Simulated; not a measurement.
# EuAg2Ge2: parallel and opposed starts, part 2 of 2

Aim: find out whether EuAg2Ge2 carries moments, and which collinear order costs least.

Plane-wave spin-polarised DFT; first run at PBEsol with U = 3.6 eV on Eu f; each input names its own settings.

So far, largest site moment (μB): step 2 (start 1: ferro +) 6.87; step 3 (start 2: antiferro q=(0,0,1/2) +−) 6.87.

**4. Run 3 (antiferro q=(0,1/2,0) +−)**

Level of this step: PBEsol with U = 3.6 eV on Eu f; plane-wave spin-polarised DFT, collinear, default PAW files, self-consistent single point.

A self-consistent run from these starting moments shows which magnetic state they lead to.

The cell is doubled to 10 atoms to hold this order.

This run holds the same structure in another cell (b 6.263 → 12.527 Å, c 12.527 → 6.263 Å).

File input.yaml:

```yaml
crystal:
  lattice:
    - [-2.18497737, 2.18497737, 5.44799773]
    - [4.36995474, -4.36995474, 10.89599546]
    - [2.18497737, 2.18497737, -5.44799773]
  atoms:
    - { symbol: Eu, position: [0.0, 0.0, 0.0], spin: 7.0 }
    - { symbol: Eu, position: [0.0, 0.5, 0.0], spin: -7.0 }
    - { symbol: Ag, position: [0.75, 0.125, 0.5] }
    - { symbol: Ag, position: [0.75, 0.625, 0.5] }
    - { symbol: Ag, position: [0.25, 0.375, 0.5] }
    - { symbol: Ag, position: [0.25, 0.875, 0.5] }
    - { symbol: Ge, position: [0.38854814, 0.19427407, 0.0] }
    - { symbol: Ge, position: [0.38854814, 0.69427407, 0.0] }
    - { symbol: Ge, position: [0.61145186, 0.30572593, 0.0] }
    - { symbol: Ge, position: [0.61145186, 0.80572593, 0.0] }
magnetization:
  spin_polarized: true
kpoints:
  mp_grid: { grid: [12, 6, 12] }
hamiltonian:
  xc: pbesol
  hubbard:
    sites: [{ species: Eu, l: f, u_eff: 3.6 }]
    projectors: ortho-atomic
scf:
  occupations: { method: fermi_dirac, width: 0.1 }
  lower_state_search: "off"
checkpoint:
  write: ground.run
  compress: false
  write_wavefunctions: false
  write_every: 100000
```

Run with:

```console
$ dft run input.yaml --threads 4 --pin off --max-ram 8192MiB --backend cpu --events-out ev --progress --plain --runs-dir out
```

Numbers of over 12 decimals in the logs are rounded to 6 here.

The program printed:

```text
[...]
Crystal: 10 atoms, lattice volume = 208.075 Å³
Basis set: ecut = 420 eV, 4117 PW (Γ), FFT grids on a1+a3, a2+2a3, a3
Bands: 108, of which v1, the nominal top of the filled ones, is band 83 counted from 1 (82 counted from 0)
Symmetry: 4 space group operations
[...]
k-points: 242 of 864
[...]
Starting moments: Σ|m| = 14 μB on 2 of 10 sites
[...]
Free energy (F): -64435.497636 eV
[...]
Internal energy: -64435.391432 eV  (E = F + TS)
E sigma→0 (E₀):  -64435.444534 eV
Entropy (-TS):   -0.106203 eV (-10.620 meV/atom)
Fermi energy:    13.115122 eV
[...]
Occupation matrices written to <dir>
[key lines of the parts left out:]
SCF converged after 18 iterations
Magnetization: 0.0000 μB (83.0000 up, 83.0000 down)
```

It took 3.1 min on 4 threads of Arm Neoverse V1, shared host; peak memory 6.4 GiB; 12 min of CPU time.

Site moment by atom:

```
atom  site moment (μB)
 Eu1              6.88
 Eu2             -6.88
 Ag3              0.00
 Ag4              0.00
 Ag5              0.00
 Ag6              0.00
 Ge7              0.00
 Ge8              0.00
 Ge9              0.00
Ge10              0.00
```

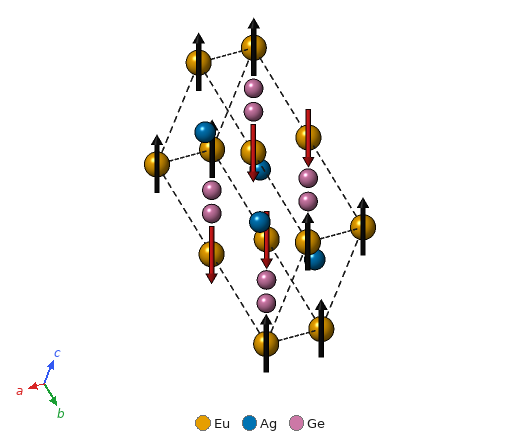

Site moment as arrows, the longest 6.88 μB. Up and down stand for the sign. Arrows give size and sign along the axis of quantisation, drawn up and down the page. The two directions have two colours. Some periodic images of atoms are drawn too.

The run ends antiferromagnetic, with moments up to 6.88 μB, 1.31 meV an atom below the first run in free energy.

**5. Start 4: antiferro q=(1/2,1/2,1/2) +−**

The density is converged from the given moments; the state reached depends on that start.

This order needs a doubled cell of 10 atoms.

This run holds the same structure in another cell (a 6.263 → 12.527 Å, b 12.527 → 10.896 Å, c 6.263 → 4.370 Å, α 139.2 → 90.0°, β 139.2 → 69.6°, γ 59.1 → 29.6°).

input.yaml, the sections that differ from step 4:

```yaml
crystal:
  lattice:
    - [-4.36995474, 4.36995474, 10.89599546]
    - [0.0, 0.0, 10.89599546]
    - [0.0, 4.36995474, 0.0]
  atoms:
    - { symbol: Eu, position: [0.0, 0.0, 0.0], spin: 7.0 }
    - { symbol: Eu, position: [0.5, 0.0, 0.0], spin: -7.0 }
    - { symbol: Ag, position: [0.0, 0.25, 0.5] }
    - { symbol: Ag, position: [0.5, 0.25, 0.5] }
    - { symbol: Ag, position: [0.5, 0.75, 0.5] }
    - { symbol: Ag, position: [0.0, 0.75, 0.5] }
    - { symbol: Ge, position: [0.0, 0.38854814, 0.0] }
    - { symbol: Ge, position: [0.5, 0.38854814, 0.0] }
    - { symbol: Ge, position: [0.0, 0.61145186, 0.0] }
    - { symbol: Ge, position: [0.5, 0.61145186, 0.0] }
kpoints:
  mp_grid: { grid: [6, 12, 12] }
# magnetization, hamiltonian, scf, checkpoint: as in step 4
```

The program printed:

```text
[...]
Crystal: 10 atoms, lattice volume = 208.075 Å³
Basis set: ecut = 420 eV, 4117 PW (Γ)
Bands: 108, of which v1, the nominal top of the filled ones, is band 83 counted from 1 (82 counted from 0)
Symmetry: 16 space group operations
[...]
k-points: 100 of 864
[...]
Starting moments: Σ|m| = 14 μB on 2 of 10 sites
[...]
Free energy (F): -64435.487732 eV
[...]
Internal energy: -64435.380604 eV  (E = F + TS)
E sigma→0 (E₀):  -64435.434168 eV
Entropy (-TS):   -0.107128 eV (-10.713 meV/atom)
Fermi energy:    13.111916 eV
[...]
Occupation matrices written to <dir>
[key lines of the parts left out:]
SCF converged after 18 iterations
Magnetization: 0.0000 μB (83.0000 up, 83.0000 down)
```

Run time: 84 s. Hardware: 4 threads; peak memory 3.4 GiB; 5.5 min of CPU time.

The run ends antiferromagnetic, with moments up to 6.87 μB, 0.321 meV an atom below the first run in free energy.

**6. Ranking**

Lowest of the starts tried; no proof of the ground state. Ranking, by row:

```
                 typed order        final state  order kept  energy over the lowest (meV an atom)  energy (meV a magnetic atom)  largest moment (μB)  net moment (μB a cell)  atoms
    antiferro q=(0,1/2,0) +-  antiferromagnetic         yes                                     0                             0                6.882                       0     10
    antiferro q=(0,0,1/2) +-  antiferromagnetic         yes                                 0.889                         4.443                6.873                       0     10
antiferro q=(1/2,1/2,1/2) +-  antiferromagnetic         yes                                  0.99                         4.952                6.871                       0     10
                     ferro +      ferromagnetic         yes                                 1.311                         6.556                 6.87                   6.976      5
```

**7. What came out**

```
lowest state found                : antiferromagnetic (typed antiferro q=(0,1/2,0) +−)
largest site moment in that state : 6.88 μB
net moment a cell in that state   : 0 μB
next state                        : antiferromagnetic, 4.44 meV a magnetic atom higher
```

In words: Of the runs that finished, the antiferromagnetic state from the start «antiferro q=(0,1/2,0) +−» lies lowest, with moments up to 6.88 μB, 4.4 meV a magnetic atom below the next, another antiferromagnetic state. The moments on Eu change by no more than 1 % between the orders, so they keep their size.

What this leaves open: Only free energies at a smearing of 0.1 eV are compared; with states at the Fermi level the differences shift at zero width. Only 4 distinct end states were reached, which is no proof of the ground state: further patterns and wavevectors are not in the ranking. The cell is a computed entry of a database, at its computed volume; whether it is the phase that this substance takes at low temperature was not checked, so the results belong to this structure alone. The program's own search for lower states was off in the run that this rests on. The 4f shell is half filled, so it carries no orbital moment to first order.

[Logs and program files are shortened in this print: banners, set-up blocks, solver, clock and traceback lines can be left out without a mark of their own.]

[Logs are printed without paths, hosts, clocks, repeated set-up lines and the standing remarks that a program may print on its own settings, such as how far it seeks lower states.]

[Hosts, paths, dates, database ids (printed as entryN), source tags and the programs' standing remarks are cut or masked in the printed files.]

[Where a cell is said to come from a database of computed structures, the database is the Materials Project.]
